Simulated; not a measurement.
# BH4PS: a spread of methods and bases

Aim: run BH4PS under a spread of inputs, and see what each costs and gives.

Program: an electronic-structure code, Gaussian basis. Level of theory: the settings change from run to run. These are calculated values, not measurements.

## 1. The geometry

The geometry comes from an earlier relaxation with PBE0-D4 in a triple-zeta def2 set; it is a stationary point, not always the lowest conformer.

7 atoms, charge 0, spin multiplicity 1.

Atoms are counted from 1 here; the program's logs count them from 0.

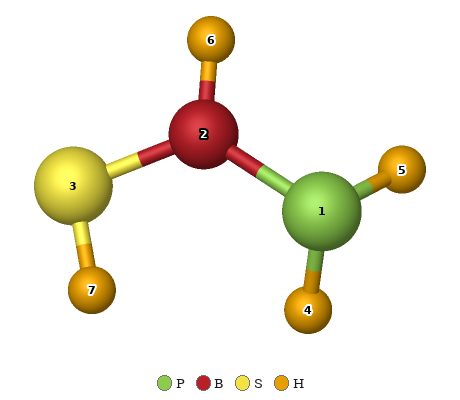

The geometry (phosphorus green, boron red, sulfur yellow, hydrogen amber); atoms are numbered from 1 in the order of the file.

## 2. PBE0-DH/cc-pVDZ

The input, in.yaml:

```yaml
crystal:
  periodic: [false, false, false]
  atoms:
    - {symbol: P, position_ang: [-0.697364, 0.337898, -1.101059]}
    - {symbol: B, position_ang: [0.420569, 0.519180, 0.413661]}
    - {symbol: S, position_ang: [1.573026, -0.691304, 1.004200]}
    - {symbol: H, position_ang: [-1.101357, -1.011831, -0.958982]}
    - {symbol: H, position_ang: [-1.870877, 0.925381, -0.571904]}
    - {symbol: H, position_ang: [0.482532, 1.573113, 0.970599]}
    - {symbol: H, position_ang: [1.254671, -1.720537, 0.197786]}
basis:
  gaussian: {orbitals: cc-pVDZ}
hamiltonian: {xc: {name: PBE0-DH}}
output: {forces: true}
```

Run with:

```sh
$ dft run in.yaml --threads 2 --pin off --events-out ev --progress --plain --max-ram 4352MiB
```

Log, shortened:

```text
Functional definition: PBE0-DH
  name "PBE0-DH"
  cite "Brémond & Adamo, J. Chem. Phys. 135, 024106 (2011) doi:10.1063/1.3604569"
  cite "Perdew, Burke & Ernzerhof, Phys. Rev. Lett. 77, 3865 (1996) doi:10.1103/PhysRevLett.77.3865"
[...]
692 factors; integrals over basis functions are off by at most 1.0e-3 eV
[...]
mean field -20855.08432010 eV, -766.4102126798 hartree, gradient 7.3e-6 eV, S^2 0.000000; 0 other end points of the search recorded, 0 dependent functions left out
11 core orbitals not correlated: weight in the atoms' cores, before any rotation towards them, 1.000 or more for the frozen orbitals, at most 0.000 for the correlated occupied ones
reference -20855.08433518 eV, -766.4102132342 hartree; 9, 9 occupied and 50, 50 virtual orbitals, 692 factors
second order -11.97005195 eV of doubles, -0.00000000 eV of singles
[...]
Total energy: -20856.58059168 eV, -766.4651996461 hartree
Atom 0 at    -0.697364     0.337898    -1.101059 Å, force     0.022310     0.054951    -0.211723 eV/Å
Atom 1 at     0.420569     0.519180     0.413661 Å, force    -0.051861     0.018033    -0.026153 eV/Å
Atom 2 at     1.573026    -0.691304     1.004200 Å, force     0.198407    -0.046091     0.184748 eV/Å
Atom 3 at    -1.101357    -1.011831    -0.958982 Å, force    -0.032209    -0.142018     0.006633 eV/Å
Atom 4 at    -1.870877     0.925381    -0.571904 Å, force    -0.111045     0.070964     0.050755 eV/Å
Atom 5 at     0.482532     1.573113     0.970599 Å, force     0.011183     0.157548     0.088661 eV/Å
Atom 6 at     1.254671    -1.720537     0.197786 Å, force    -0.036785    -0.113388    -0.092921 eV/Å
Dipole moment:    -0.145993    -0.187717    -0.002592 e Å
```

It took 5 s on 2 threads of Intel Xeon at 2.50GHz, shared host.

Largest force 0.275 eV/Å, dipole 1.14 D.

## 3. PBEsol/def2-mTZVPP

Changes to in.yaml since step 2:

```diff
@@ -11,4 +11,4 @@
 basis:
-  gaussian: {orbitals: cc-pVDZ}
-hamiltonian: {xc: {name: PBE0-DH}}
+  gaussian: {orbitals: def2-mTZVPP}
+hamiltonian: {xc: {name: PBEsol}}
 output: {forces: true}
```

Same command.

Log, shortened:

```text
Functional definition: PBEsol
  name "PBEsol"
  cite "Perdew et al., Phys. Rev. Lett. 100, 136406 (2008) doi:10.1103/PhysRevLett.100.136406"
  cite "Perdew, Burke & Ernzerhof, Phys. Rev. Lett. 77, 3865 (1996) doi:10.1103/PhysRevLett.77.3865"
  parent pbesol
[...]
901 factors; their error is unknown
[...]
mean field -20819.20363223 eV, -765.0916217213 hartree, gradient 7.4e-5 eV, S^2 0.000000; 0 other end points of the search recorded, 0 dependent functions left out
[...]
reference -20819.20366789 eV, -765.0916230318 hartree; 20, 20 occupied and 73, 73 virtual orbitals, 901 factors
Total energy: -20819.20366789 eV, -765.0916230318 hartree
Atom 0 at    -0.697364     0.337898    -1.101059 Å, force     0.322285     0.168323    -0.199099 eV/Å
Atom 1 at     0.420569     0.519180     0.413661 Å, force    -0.171743    -0.063174    -0.137789 eV/Å
Atom 2 at     1.573026    -0.691304     1.004200 Å, force     0.278132     0.196616     0.348282 eV/Å
Atom 3 at    -1.101357    -1.011831    -0.958982 Å, force    -0.093134    -0.281208     0.035896 eV/Å
Atom 4 at    -1.870877     0.925381    -0.571904 Å, force    -0.245501     0.114701     0.116251 eV/Å
Atom 5 at     0.482532     1.573113     0.970599 Å, force     0.023021     0.214331     0.108051 eV/Å
Atom 6 at     1.254671    -1.720537     0.197786 Å, force    -0.113059    -0.349589    -0.271593 eV/Å
Dipole moment:    -0.130416    -0.198365    -0.012886 e Å
```

It took 1.9 s on 2 threads of Intel Xeon at 2.50GHz, shared host.

Largest force 0.487 eV/Å, dipole 1.14 D.

## 4. BHLYP/def2-TZVPP

Set apart from the defaults: atoms shaken by 0.03 Å, a grid of angular degree 47, D3(BJ) with three-body dispersion.

The input, in.yaml:

```yaml
crystal:
  periodic: [false, false, false]
  atoms:
    - {symbol: P, position_ang: [-0.684667, 0.298065, -1.113059]}
    - {symbol: B, position_ang: [0.380505, 0.496009, 0.425069]}
    - {symbol: S, position_ang: [1.575199, -0.659611, 1.018692]}
    - {symbol: H, position_ang: [-1.115476, -1.025490, -0.959107]}
    - {symbol: H, position_ang: [-1.860877, 0.921822, -0.584611]}
    - {symbol: H, position_ang: [0.465882, 1.563762, 0.978249]}
    - {symbol: H, position_ang: [1.261277, -1.687723, 0.162690]}
basis:
  gaussian: {orbitals: def2-TZVPP, final_grid: {core_spheres: 20, valence_spheres: 16, degree: 47}}
hamiltonian: {xc: {name: BHLYP}, dispersion: d3bjatm}
output: {forces: true}
```

Same command.

Log, shortened:

```text
Functional definition: BHLYP
  name "BHLYP"
  cite "Becke, J. Chem. Phys. 98, 1372 (1993) doi:10.1063/1.464304"
  cite "Becke, Phys. Rev. A 38, 3098 (1988) doi:10.1103/PhysRevA.38.3098"
  cite "Lee, Yang & Parr, Phys. Rev. B 37, 785 (1988) doi:10.1103/PhysRevB.37.785"
[...]
1092 factors; their error is unknown
[...]
mean field -20866.48440517 eV, -766.8291580789 hartree, gradient 4.4e-5 eV, S^2 0.000000; 0 other end points of the search recorded, 0 dependent functions left out
[...]
reference -20866.48456975 eV, -766.8291641270 hartree; 20, 20 occupied and 151, 151 virtual orbitals, 1092 factors
Total energy: -20866.72049942 eV, -766.8378343824 hartree
Atom 0 at    -0.684667     0.298065    -1.113059 Å, force    -0.704770     0.395156     0.247310 eV/Å
Atom 1 at     0.380505     0.496009     0.425069 Å, force     0.483158     0.802959     0.362904 eV/Å
Atom 2 at     1.575199    -0.659611     1.018692 Å, force    -0.341292    -0.992763    -0.740733 eV/Å
Atom 3 at    -1.115476    -1.025490    -0.959107 Å, force     0.010028    -0.088666     0.007926 eV/Å
Atom 4 at    -1.860877     0.921822    -0.584611 Å, force     0.439372    -0.272059    -0.327900 eV/Å
Atom 5 at     0.465882     1.563762     0.978249 Å, force    -0.254025    -0.452099    -0.270893 eV/Å
Atom 6 at     1.261277    -1.687723     0.162690 Å, force     0.367529     0.607472     0.721386 eV/Å
Dipole moment:    -0.124214    -0.161801    -0.008429 e Å
```

Run time: 9 s. Hardware: 2 threads of Intel Xeon at 2.50GHz, shared host; peak memory 0.39 GiB.

Largest force 1.285 eV/Å, dipole 0.98 D.

## 5. B3LYP5/def2-SVP

Set apart from the defaults: multiplicity 3.

The input, in.yaml:

```yaml
crystal:
  periodic: [false, false, false]
  atoms:
    - {symbol: P, position_ang: [-0.697364, 0.337898, -1.101059]}
    - {symbol: B, position_ang: [0.420569, 0.519180, 0.413661]}
    - {symbol: S, position_ang: [1.573026, -0.691304, 1.004200]}
    - {symbol: H, position_ang: [-1.101357, -1.011831, -0.958982]}
    - {symbol: H, position_ang: [-1.870877, 0.925381, -0.571904]}
    - {symbol: H, position_ang: [0.482532, 1.573113, 0.970599]}
    - {symbol: H, position_ang: [1.254671, -1.720537, 0.197786]}
basis:
  gaussian: {orbitals: def2-SVP}
magnetization: {spin_polarized: true, initial_magnetization: 2}
hamiltonian: {xc: {name: B3LYP5}}
output: {forces: true}
```

The command is unchanged.

Log, shortened:

```text
Functional definition: B3LYP5
  name "B3LYP5"
  cite "Stephens, Devlin, Chabalowski & Frisch, J. Phys. Chem. 98, 11623 (1994) doi:10.1021/j100096a001"
  cite "Becke, Phys. Rev. A 38, 3098 (1988) doi:10.1103/PhysRevA.38.3098"
  cite "Lee, Yang & Parr, Phys. Rev. B 37, 785 (1988) doi:10.1103/PhysRevB.37.785"
  cite "Vosko, Wilk & Nusair, Can. J. Phys. 58, 1200 (1980) doi:10.1139/p80-159"
[...]
674 factors; integrals over basis functions are off by at most 1.0e-3 eV
[...]
mean field -20852.12474848 eV, -766.3014504289 hartree, gradient 2.4e-5 eV, S^2 2.005341; 2 other end points of the search recorded, 0 dependent functions left out
[...]
reference -20852.12495804 eV, -766.3014581302 hartree; 21, 19 occupied and 49, 51 virtual orbitals, 674 factors
Total energy: -20852.12495804 eV, -766.3014581302 hartree
Atom 0 at    -0.697364     0.337898    -1.101059 Å, force     0.098058    -0.230831     1.211491 eV/Å
Atom 1 at     0.420569     0.519180     0.413661 Å, force    -0.150085     1.874756    -0.444813 eV/Å
Atom 2 at     1.573026    -0.691304     1.004200 Å, force     0.903221    -1.473324     0.694179 eV/Å
Atom 3 at    -1.101357    -1.011831    -0.958982 Å, force    -0.296703    -0.584819    -0.576872 eV/Å
Atom 4 at    -1.870877     0.925381    -0.571904 Å, force    -0.615852     0.358000    -0.515738 eV/Å
Atom 5 at     0.482532     1.573113     0.970599 Å, force    -0.168347     0.356980    -0.074480 eV/Å
Atom 6 at     1.254671    -1.720537     0.197786 Å, force     0.229708    -0.300761    -0.293767 eV/Å
Dipole moment:    -0.241413    -0.303114    -0.435968 e Å
```

Wall time 4.5 s (2 threads of Intel Xeon at 2.50GHz, shared host).

Largest force 1.933 eV/Å, dipole 2.80 D, ⟨S²⟩ 2.005.

## 6. BLYP/6-31++G**

Set apart from the defaults: multiplicity 3, a grid of angular degree 47, finite nuclei, D3(BJ) with three-body dispersion.

Changes to in.yaml since step 5:

```diff
@@ -11,5 +11,4 @@
 basis:
-  gaussian: {orbitals: def2-SVP}
+  gaussian: {orbitals: "6-31++G**", final_grid: {core_spheres: 20, valence_spheres: 16, degree: 47}, nuclear_model: gaussian}
 magnetization: {spin_polarized: true, initial_magnetization: 2}
-hamiltonian: {xc: {name: B3LYP5}}
-output: {forces: true}
+hamiltonian: {xc: {name: BLYP}, dispersion: d3bjatm}
```

The command is unchanged.

Log:

```text
Functional definition: BLYP
  name "BLYP"
  cite "Becke, Phys. Rev. A 38, 3098 (1988) doi:10.1103/PhysRevA.38.3098"
  cite "Lee, Yang & Parr, Phys. Rev. B 37, 785 (1988) doi:10.1103/PhysRevB.37.785"
  parameter beta = 0.0042
  parameter a = 0.04918
  parameter b = 0.132
  parameter c = 0.2533
  parameter d = 0.349
  exchange = b88_x(beta = beta)
  correlation = lyp_c(a = a, b = b, c = c, d = d)
914 factors; their error is unknown
mean field evaluation 1: about -20852.5921 eV, gradient 3.4e1 eV
mean field evaluation 2: about -20821.3054 eV, gradient 6.2e1 eV
mean field evaluation 4: about -20857.6184 eV, gradient 1.6e1 eV
mean field evaluation 8: about -20860.4526 eV, gradient 2.5e-1 eV
mean field evaluation 16: about -20860.4085 eV, gradient 2.6e-3 eV
mean field evaluation 32: about -20853.6604 eV, gradient 1.9e1 eV
mean field -20860.40853290 eV, -766.6058738912 hartree, gradient 2.4e-5 eV, S^2 2.003750; 6 other end points of the search recorded, 0 dependent functions left out
reference -20860.40890299 eV, -766.6058874919 hartree; 21, 19 occupied and 68, 70 virtual orbitals, 914 factors
Total energy: -20860.75775582 eV, -766.6187075968 hartree
```

It took 12 s on 2 threads of Intel Xeon at 2.50GHz, shared host.

⟨S²⟩ 2.004.

(Part 1 of 2 ends here.)
